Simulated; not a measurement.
# BAs: n-type power factor against doping

BAs in the cubic space group F4̄3m, a = 4.777 Å, at 300 K. The bands were computed in the unnamed code with LDA on 24 × 24 × 24 k-points. The curves assume rigid bands and one relaxation time τ for all carriers. The run uses the measured cell.

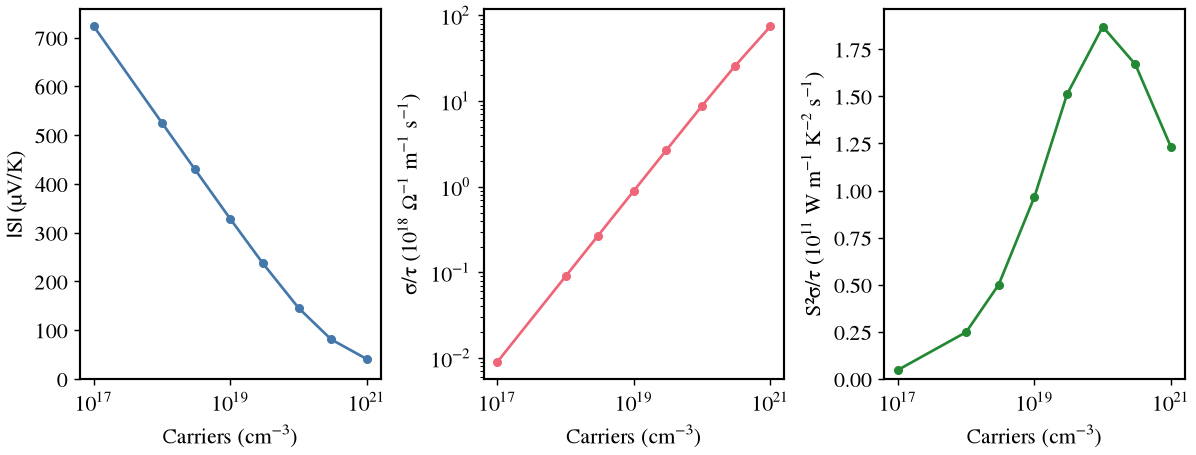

More electrons conduct better but lower |S|; S²σ weighs the two. Of the dopings shown, 10²⁰ cm⁻³ gives the largest S²σ/τ, 1.87 × 10¹¹ W m⁻¹ K⁻² s⁻¹, with |S| = 146 µV/K. To turn this into a power factor one needs τ, which these bands don't give: with τ = 10 fs it would be 19 µW cm⁻¹ K⁻². Whether the crystal can be doped that far is another question. Spin–orbit coupling is left out.

Measured cost of this study's runs, whether or not they are used above (unnamed code, LDA, BAs, 2 atoms, cutoff 420 eV), all on 4 threads of Arm Neoverse V1, shared host:

| run | k-mesh | dense mesh | runs | wall time |
| --- | --- | --- | --- | --- |
| SCF | 6×6×6 | – | 1 | 0.9 s |
| SCF | 10×10×10 | – | 1 | 0.74 s |
| SCF, dense-mesh levels and bands, from a saved state | 10×10×10 | 24×24×24 | 1 | 3.5 s |
| SCF and states at listed k-points, from a saved state | 10×10×10 | – | 3 | 0.83 to 1.4 s each |
